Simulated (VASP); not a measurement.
# Which magnetic order does EuAl2Ge2 take?

Wanted: the lowest of several collinear orders of EuAl2Ge2. The start is a cell from a database of measured crystal structures.

Calculated with VASP 6.6.1; PBE, DFT+U (Eu f 6 eV), spin-polarised, from parallel moments; plane waves and PAW (Eu, Al, Ge_d), in the first sound run; inputs show where later runs differ.

### 1. Set-up

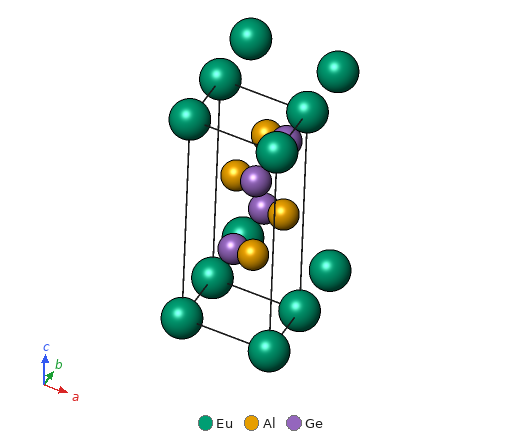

The starting structure, seen slightly off an axis (europium teal, aluminium orange, germanium purple). 1×2×1 cells are drawn. Some periodic images of atoms are drawn too.

As a file:

```xyz
5
Lattice="4.2140 0.0000 0.0000 -2.1070 3.6494 0.0000 0.0000 0.0000 7.3200" Properties=species:S:1:pos:R:3 pbc="T T T"
Eu    0.0000    0.0000    0.0000
Al    0.0000    2.4330    4.6724
Al    2.1070    1.2165    2.6476
Ge    0.0000    2.4330    1.9647
Ge    2.1070    1.2165    5.3553
```

### 2. Magnetic order, 5 atoms, start order ferro

Each run starts from other signs of the moments at the same geometry and cutoff; gentle mixing helps it keep them. Any wave vector in a name is a fraction of the reciprocal vectors of the first cell as typed.

INCAR

```
SYSTEM = EuAl2Ge2
PREC = Accurate
ENCUT = 420
EDIFF = 1E-06
NELM = 150
ISMEAR = -1
SIGMA = 0.05
LREAL = .FALSE.
ALGO = Normal
GGA = PE
NBANDS = 33
ISPIN = 2
MAGMOM = 7 0 0 0 0
LDAU = .TRUE.
LDAUTYPE = 2
LDAUL = 3 -1 -1
LDAUU = 6 0 0
LDAUJ = 0 0 0
LDAUPRINT = 1
LASPH = .TRUE.
LMAXMIX = 6
AMIX = 0.2
BMIX = 1E-04
AMIX_MAG = 0.8
BMIX_MAG = 1E-04
LORBIT = 11
LWAVE = .FALSE.
LCHARG = .TRUE.
KPAR = 4
```

POSCAR

```
EuAl2Ge2
1.0
    4.2140000000      0.0000000000      0.0000000000
   -2.1070000000      3.6494310515      0.0000000000
    0.0000000000      0.0000000000      7.3200000000
Eu Al Ge
1 2 2
Direct
    0.0000000000      0.0000000000      0.0000000000
    0.3333333333      0.6666666667      0.6383000000
    0.6666666667      0.3333333333      0.3617000000
    0.3333333333      0.6666666667      0.2684000000
    0.6666666667      0.3333333333      0.7316000000
```

KPOINTS

```
Automatic mesh
0
Gamma
10 10 6
0 0 0
```

The projector-augmented-wave data sets are Eu, Al and Ge_d (PBE family, release 64).

Started as:

```console
> mpirun -np 4 vasp_std
```

Log:

```text
[banner, memory and clock lines left out]
running    4 mpi-ranks, on    1 nodes
 distrk:  each k-point on    1 cores,    4 groups
 distr:  one band on    1 cores,    1 groups

 POSCAR found type information on POSCAR EuAlGe
 POSCAR found :  3 types and       5 ions
 LDA part: xc-table for (Slater+PW92), standard interpolation
 POSCAR, INCAR and KPOINTS ok, starting setup
 FFT: planning ... GRIDC
 FFT: planning ... GRID_SOFT
 FFT: planning ... GRID
 WAVECAR not read
 entering main loop
       N       E                     dE             d eps       ncg     rms          rms(c)
DAV:   1     0.381726428073E+03    0.38173E+03   -0.20088E+04 12744   0.444E+03
DAV:   2     0.641643798613E+02   -0.31756E+03   -0.28865E+03 12106   0.684E+02
DAV:   3    -0.161199820292E+02   -0.80284E+02   -0.78889E+02 12563   0.218E+02
DAV:   4    -0.229773302567E+02   -0.68573E+01   -0.67982E+01 16927   0.650E+01
DAV:   5    -0.235509380344E+02   -0.57361E+00   -0.57238E+00 18022   0.151E+01    0.326E+01
DAV:   6    -0.293208045498E+02   -0.57699E+01   -0.15772E+00 15530   0.203E+01    0.173E+01
DAV:   7    -0.293116069144E+02    0.91976E-02   -0.14335E+00 15318   0.224E+01    0.126E+01
DAV:   8    -0.292948954752E+02    0.16711E-01   -0.29690E-01 17582   0.852E+00    0.927E+00
DAV:   9    -0.292850614585E+02    0.98340E-02   -0.71771E-02 16344   0.207E+00    0.536E+00
DAV:  10    -0.292862255831E+02   -0.11641E-02   -0.24623E-02 15376   0.184E+00    0.319E+00
DAV:  11    -0.292868307613E+02   -0.60518E-03   -0.15341E-02 16456   0.210E+00    0.962E-01
DAV:  12    -0.292848347025E+02    0.19961E-02   -0.54335E-03 15296   0.114E+00    0.703E-01
DAV:  13    -0.292849127289E+02   -0.78026E-04   -0.91123E-04 15979   0.180E-01    0.655E-01
DAV:  14    -0.292849251883E+02   -0.12459E-04   -0.18278E-04 15104   0.830E-02    0.683E-01
DAV:  15    -0.292849305088E+02   -0.53205E-05   -0.65946E-05 16039   0.109E-01    0.746E-01
DAV:  16    -0.292847381311E+02    0.19238E-03   -0.28664E-04 15063   0.258E-01    0.713E-01
DAV:  17    -0.292847117911E+02    0.26340E-04   -0.17813E-04 16088   0.200E-01    0.665E-01
DAV:  18    -0.292847142732E+02   -0.24821E-05   -0.52531E-05 13792   0.360E-02    0.652E-01
DAV:  19    -0.292847206899E+02   -0.64167E-05   -0.88005E-06 13360   0.341E-02    0.804E-01
DAV:  20    -0.292847085707E+02    0.12119E-04   -0.42017E-05 16487   0.770E-02    0.374E-01
DAV:  21    -0.292847021688E+02    0.64019E-05   -0.23732E-05 15405   0.692E-02    0.299E-01
DAV:  22    -0.292847015459E+02    0.62288E-06   -0.35467E-06 10488   0.176E-02
   1 F= -.29284702E+02 E0= -.29282081E+02  d E =-.524032E-02  mag=     7.0159
```

Wall time 2.6 min (4 MPI ranks of AMD EPYC 7R43, shared host); peak memory 1.8 GiB.

Lines that name or quote the potential files are left out of all logs, and their timing lines are given in words.

OUTCAR, selected parts (step 2):

```text
ion  position               nearest neighbor table
   1  0.000  0.000  0.000-   4 3.13   5 3.13   4 3.13   5 3.13   5 3.13   4 3.13
   2  0.333  0.667  0.638-   5 2.53   5 2.53   5 2.53   4 2.71   3 3.17   3 3.17   3 3.17
   3  0.667  0.333  0.362-   4 2.53   4 2.53   4 2.53   5 2.71   2 3.17   2 3.17   2 3.17
   4  0.333  0.667  0.268-   3 2.53   3 2.53   3 2.53   2 2.71   1 3.13   1 3.13   1 3.13
   5  0.667  0.333  0.732-   2 2.53   2 2.53   2 2.53   3 2.71   1 3.13   1 3.13   1 3.13

  LATTYP: Found a hexagonal cell.
 ALAT       =     4.2140000000
 C/A-ratio  =     1.7370669198

 Subroutine GETGRP returns: Found 12 space group operations
 (whereof 12 operations were pure point group operations)

The static configuration has the point symmetry D_3d.

 Found     72 irreducible k-points:

   k-points           NKPTS =     72   k-points in BZ     NKDIM =     72   number of bands    NBANDS=     33

   dimension x,y,z NGX =    28 NGY =   28 NGZ =   50
   dimension x,y,z NGXF=    56 NGYF=   56 NGZF=  100

   ENCUT  =  420.0 eV  30.87 Ry    5.56 a.u.   7.04  7.04 12.23*2*pi/ulx,y,z

   NELECT =      51.0000    total number of electrons

 k-points in reciprocal lattice and weights: Automatic mesh
   0.00000000  0.00000000  0.00000000       0.002
   0.10000000  0.00000000  0.00000000       0.010
   0.20000000  0.00000000  0.00000000       0.010
   0.30000000  0.00000000  0.00000000       0.010
   0.40000000  0.00000000  0.00000000       0.010
   0.50000000  0.00000000  0.00000000       0.005
   0.10000000  0.10000000  0.00000000       0.010
   0.20000000  0.10000000  0.00000000       0.020
   0.30000000  0.10000000  0.00000000       0.020
[...]
0.40000000  0.20000000  0.50000000       0.010
   0.30000000  0.30000000  0.50000000       0.010

atom =   1  type =  1  l = 3

 onsite density matrix

spin component  1

  0.9719 -0.0000 -0.0000 -0.0009 -0.0000 -0.0000 -0.0000
 -0.0000  0.9710 -0.0000 -0.0000  0.0028  0.0000 -0.0000
 -0.0000 -0.0000  0.9709 -0.0000  0.0000  0.0028  0.0000
 -0.0009 -0.0000 -0.0000  0.9739  0.0000 -0.0000 -0.0000
 -0.0000  0.0028  0.0000  0.0000  0.9709 -0.0000 -0.0000
 -0.0000  0.0000  0.0028 -0.0000 -0.0000  0.9710  0.0000
 -0.0000 -0.0000  0.0000 -0.0000 -0.0000  0.0000  0.9755

spin component  2

  0.0008  0.0000 -0.0000  0.0006 -0.0000 -0.0000 -0.0000
  0.0000  0.0018 -0.0000  0.0000 -0.0002  0.0000  0.0000
 -0.0000 -0.0000  0.0009 -0.0000 -0.0000 -0.0002  0.0000
  0.0006  0.0000 -0.0000  0.0008 -0.0000 -0.0000 -0.0000
 -0.0000 -0.0002 -0.0000 -0.0000  0.0009 -0.0000 -0.0000
 -0.0000  0.0000 -0.0002 -0.0000 -0.0000  0.0018  0.0000
 -0.0000  0.0000  0.0000 -0.0000 -0.0000  0.0000  0.0005

 occupancies and eigenvectors

  o =  0.0002  v =  0.0000  0.0000  0.0000  0.0000  0.0000  0.0000  0.0000  0.7135  0.0000  0.0000 -0.7006  0.0000 -0.0000 -0.0000      0.0000  0.0000  0.0000  0.0000  0.0000  0.0000  0.0000  0.0000  0.0000  0.0000  0.0000  0.0000  0.0000  0.0000
  o =  0.0005  v =  0.0000  0.0000  0.0000  0.0000  0.0000  0.0000  0.0000 -0.0000 -0.0000  0.0000  0.0000 -0.0000  0.0000 -1.0000      0.0000  0.0000  0.0000  0.0000  0.0000  0.0000  0.0000  0.0000  0.0000  0.0000  0.0000  0.0000  0.0000  0.0000
  o =  0.0009  v =  0.0000  0.0000  0.0000  0.0000  0.0000  0.0000  0.0000  0.0000 -0.0000  0.9718  0.0000 -0.0001  0.2357  0.0000      0.0000  0.0000  0.0000  0.0000  0.0000  0.0000  0.0000  0.0000  0.0000  0.0000  0.0000  0.0000  0.0000  0.0000
  o =  0.0009  v =  0.0000  0.0000  0.0000  0.0000  0.0000  0.0000  0.0000  0.0000 -0.2357 -0.0001 -0.0000 -0.9718 -0.0000  0.0000      0.0000  0.0000  0.0000  0.0000  0.0000  0.0000  0.0000  0.0000  0.0000  0.0000  0.0000  0.0000  0.0000  0.0000
  o =  0.0015  v =  0.0000  0.0000  0.0000  0.0000  0.0000  0.0000  0.0000 -0.7006  0.0000  0.0000 -0.7135  0.0000 -0.0000  0.0000      0.0000  0.0000  0.0000  0.0000  0.0000  0.0000  0.0000  0.0000  0.0000  0.0000  0.0000  0.0000  0.0000  0.0000
  o =  0.0019  v =  0.0000  0.0000  0.0000  0.0000  0.0000  0.0000  0.0000  0.0000  0.0204  0.2357  0.0000 -0.0049 -0.9716  0.0000      0.0000  0.0000  0.0000  0.0000  0.0000  0.0000  0.0000  0.0000  0.0000  0.0000  0.0000  0.0000  0.0000  0.0000
  o =  0.0019  v =  0.0000  0.0000  0.0000  0.0000  0.0000  0.0000  0.0000 -0.0000  0.9716 -0.0049 -0.0000 -0.2357  0.0204  0.0000      0.0000  0.0000  0.0000  0.0000  0.0000  0.0000  0.0000  0.0000  0.0000  0.0000  0.0000  0.0000  0.0000  0.0000
  o =  0.9682  v =  0.0000 -0.0000  0.7123 -0.0000  0.0000 -0.7018  0.0000  0.0000  0.0000  0.0000  0.0000  0.0000  0.0000  0.0000      0.0000  0.0000  0.0000  0.0000  0.0000  0.0000  0.0000  0.0000  0.0000  0.0000  0.0000  0.0000  0.0000  0.0000
  o =  0.9682  v =  0.0000 -0.7018 -0.0000  0.0000  0.7123  0.0000  0.0000  0.0000  0.0000  0.0000  0.0000  0.0000  0.0000  0.0000      0.0000  0.0000  0.0000  0.0000  0.0000  0.0000  0.0000  0.0000  0.0000  0.0000  0.0000  0.0000  0.0000  0.0000
  o =  0.9715  v =  0.9340 -0.0000  0.0000  0.3572 -0.0000  0.0000  0.0000  0.0000  0.0000  0.0000  0.0000  0.0000  0.0000  0.0000      0.0000  0.0000  0.0000  0.0000  0.0000  0.0000  0.0000  0.0000  0.0000  0.0000  0.0000  0.0000  0.0000  0.0000
  o =  0.9737  v =  0.0000 -0.0000 -0.7018 -0.0000 -0.0000 -0.7123 -0.0000  0.0000  0.0000  0.0000  0.0000  0.0000  0.0000  0.0000      0.0000  0.0000  0.0000  0.0000  0.0000  0.0000  0.0000  0.0000  0.0000  0.0000  0.0000  0.0000  0.0000  0.0000
  o =  0.9737  v = -0.0000 -0.7123  0.0000  0.0000 -0.7018  0.0000 -0.0000  0.0000  0.0000  0.0000  0.0000  0.0000  0.0000  0.0000      0.0000  0.0000  0.0000  0.0000  0.0000  0.0000  0.0000  0.0000  0.0000  0.0000  0.0000  0.0000  0.0000  0.0000
  o =  0.9743  v =  0.3572 -0.0000  0.0000 -0.9340 -0.0000  0.0000 -0.0000  0.0000  0.0000  0.0000  0.0000  0.0000  0.0000  0.0000      0.0000  0.0000  0.0000  0.0000  0.0000  0.0000  0.0000  0.0000  0.0000  0.0000  0.0000  0.0000  0.0000  0.0000
  o =  0.9755  v =  0.0000  0.0000 -0.0000  0.0000  0.0000 -0.0000 -1.0000  0.0000  0.0000  0.0000  0.0000  0.0000  0.0000  0.0000      0.0000  0.0000  0.0000  0.0000  0.0000  0.0000  0.0000  0.0000  0.0000  0.0000  0.0000  0.0000  0.0000  0.0000

 average (electrostatic) potential at core
       1 -36.0892       2 -75.8828       3 -75.8828       4 -73.5820       5 -73.5820

 E-fermi :   4.9582

 spin component 1
 k-point     1 :       0.0000    0.0000    0.0000
  band No.  band energies     occupation
    ...
     22       3.5815      1.00000
     23       3.6557      1.00000
     24       3.7305      1.00000
     25       3.7305      1.00000
     26       3.7882      1.00000
     27       4.9887      0.35182
     28       5.3571      0.00034
     29       5.3571      0.00034
     30       5.9040      0.00000
     31       5.9416      0.00000
    ...

 k-point     2 :       0.1000    0.0000    0.0000
  band No.  band energies     occupation
    ...
     23       3.6808      1.00000
     24       3.7386      1.00000
     25       3.7517      1.00000
     26       3.8143      1.00000
     27       4.4516      0.99996
     28       5.0113      0.25683
     29       5.1782      0.01211
     30       5.9476      0.00000
     31       6.2409      0.00000
     32       7.0911      0.00000
    ...

 k-point     3 :       0.2000    0.0000    0.0000
  band No.  band energies     occupation
    ...
     25       3.7398      1.00000
     26       3.8440      1.00000
     27       3.8916      1.00000
     28       4.4644      0.99995
     29       4.7435      0.98652
     30       5.6357      0.00000
     31       6.7448      0.00000
     32       7.1232      0.00000
     33       7.6765      0.00000

 k-point     4 :       0.3000    0.0000    0.0000
  band No.  band energies     occupation
    ...
     25       3.7228      1.00000
     26       3.7947      1.00000
     27       3.8445      1.00000
     28       4.0482      1.00000
     29       4.1766      1.00000
     30       5.1498      0.02119
     31       6.8708      0.00000
     32       7.4983      0.00000
     33       7.8972      0.00000

 k-point     5 :       0.4000    0.0000    0.0000
  band No.  band energies     occupation
    ...
     26       3.7688      1.00000
     27       3.7922      1.00000
     28       3.8525      1.00000
     29       3.8879      1.00000
     30       4.8005      0.95902
     31       6.8604      0.00000
     32       7.6093      0.00000
     33       8.1283      0.00000

 k-point     6 :       0.5000    0.0000    0.0000
  band No.  band energies     occupation
    ...
     26       3.7562      1.00000
     27       3.7645      1.00000
     28       3.8056      1.00000
     29       3.8749      1.00000
     30       4.6680      0.99699
     31       6.8663      0.00000
     32       7.4430      0.00000
     33       8.3185      0.00000

  Total        1.1303737      1.1303737     -0.3504743     -0.0000000     -0.0000000     -0.0000000
  in kB       16.0879927     16.0879927     -4.9881094     -0.0000000     -0.0000000     -0.0000000
  external PRESSURE =       9.0626253 kB  Pullay stress =       0.0000000 kB

  energy-cutoff  :      420.00
  volume of cell :      112.57
      direct lattice vectors                 reciprocal lattice vectors
     4.214000000  0.000000000  0.000000000     0.237304224  0.137007658  0.000000000
    -2.107000000  3.649431052  0.000000000     0.000000000  0.274015315  0.000000000
     0.000000000  0.000000000  7.320000000     0.000000000  0.000000000  0.136612022

 POSITION                                       TOTAL-FORCE (eV/Angst)
 -----------------------------------------------------------------------------------
      0.00000      0.00000      0.00000        -0.000000      0.000000      0.000000
     -0.00000      2.43295      4.67236        -0.000000      0.000000     -0.420679
      2.10700      1.21648      2.64764         0.000000     -0.000000      0.420679
     -0.00000      2.43295      1.96469         0.000000     -0.000000      0.016351
      2.10700      1.21648      5.35531        -0.000000      0.000000     -0.016351
 -----------------------------------------------------------------------------------
    total drift:                                0.000000     -0.000000      0.000000

  FREE ENERGIE OF THE ION-ELECTRON SYSTEM (eV)
  ---------------------------------------------------
  free  energy   TOTEN  =       -29.2847015459 eV

  energy  without entropy=      -29.2794612307  energy(sigma->0) =      -29.28208139

 total charge
# of ion       s       p       d       f       tot
--------------------------------------------------
    1        2.036   5.765   0.303   6.804  14.908
    2        0.405   0.350   0.000   0.000   0.754
    3        0.405   0.350   0.000   0.000   0.754
    4        1.131   1.369   9.985   0.000  12.485
    5        1.131   1.369   9.985   0.000  12.485
--------------------------------------------------
tot          5.107   9.203  20.274   6.804  41.388

 magnetization (x)
# of ion       s       p       d       f       tot
--------------------------------------------------
    1       -0.013  -0.114   0.062   6.790   6.725
    2       -0.002  -0.004   0.000   0.000  -0.006
    3       -0.002  -0.004   0.000   0.000  -0.006
    4       -0.006  -0.022   0.002   0.000  -0.026
    5       -0.006  -0.022   0.002   0.000  -0.026
--------------------------------------------------
tot         -0.029  -0.167   0.067   6.790   6.662

[... 6 further parts left out ...]
```

The cell holds one magnetic atom, so no antiferromagnetic order fits into it.

This step gave:

```yaml
electronic_cycles: 22
electrons: 51
free_energy_toten: -29.28 eV
energy_at_zero_smearing: -29.28 eV
fermi_energy: 4.958 eV
moment_of_the_cell_from_the_last_line_of_the_log: 7.02 μB
metallic: yes
```

Spin moment in the PAW sphere by atom:

| atom | spin moment in the PAW sphere (μB) |
| --- | --- |
| Eu1 | 6.72 |
| Al2 | -0.01 |
| Al3 | -0.01 |
| Ge4 | -0.03 |
| Ge5 | -0.03 |

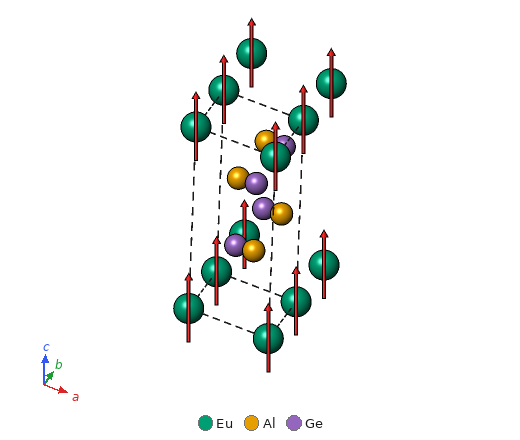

Spin moment in the PAW sphere as arrows, the longest 6.72 μB. Up and down stand for the sign. Arrows give size and sign along the axis of quantisation, drawn up and down the page. 1×2×1 cells are drawn. Some periodic images of atoms are drawn too.

Force by atom:

| atom | x (eV/Å) | y (eV/Å) | z (eV/Å) | size |
| --- | --- | --- | --- | --- |
| Eu1 | 0.000 | 0.000 | 0.000 | 0.000 |
| Al2 | 0.000 | 0.000 | -0.421 | 0.421 |
| Al3 | 0.000 | 0.000 | 0.421 | 0.421 |
| Ge4 | 0.000 | 0.000 | 0.016 | 0.016 |
| Ge5 | 0.000 | 0.000 | -0.016 | 0.016 |

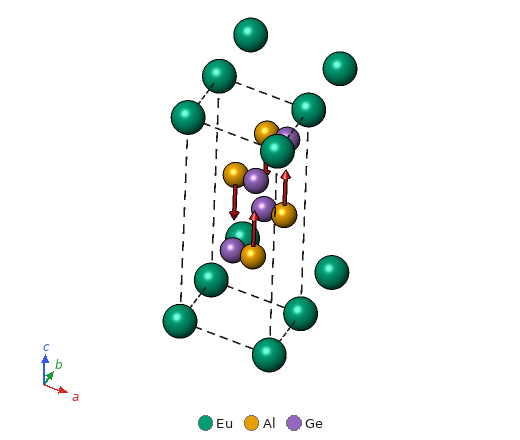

Force as arrows, the longest 0.421 eV/Å. 1×2×1 cells are drawn. Some periodic images of atoms are drawn too.

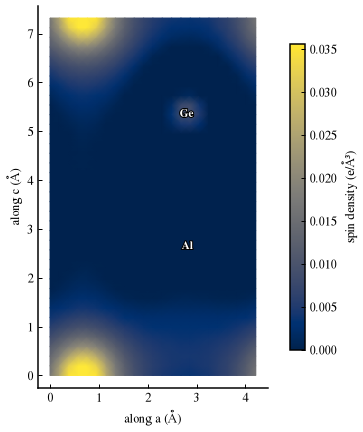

Spin density in the ac plane at fractional y = 0.333, with atoms of Al and Ge within 0.2 Å of it.

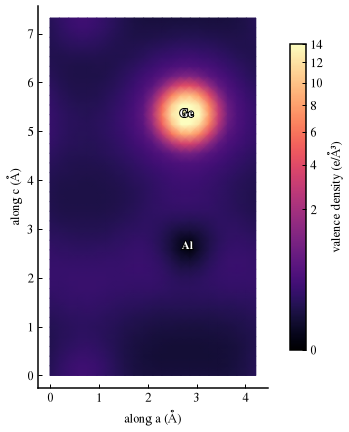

Valence density in the ac plane at fractional y = 0.333, with atoms of Al and Ge within 0.2 Å of it. It is the smooth field of the valence electrons, not physical close to the nuclei. The colour scale is stretched toward low values.

The largest moment at the end is 6.72 μB, and the moments of the cell sum to 7.02 μB.

(Continued in part 2 of 4.)

[Lines on the potential files, build, host, timing and source positions are cut from VASP's logs without a mark.]

[Logs are printed without paths, hosts, clocks, repeated set-up lines and the standing remarks that a program may print on its own settings, such as how far it seeks lower states.]

[Hosts, paths, dates, database ids (printed as entryN), source tags and the programs' standing remarks are cut or masked in the printed files.]

[Runs that stopped without an error message from VASP are left out.]

[In band tables of VASP the shares of atoms and orbitals are scaled to a sum of 1 inside the atoms' spheres.]
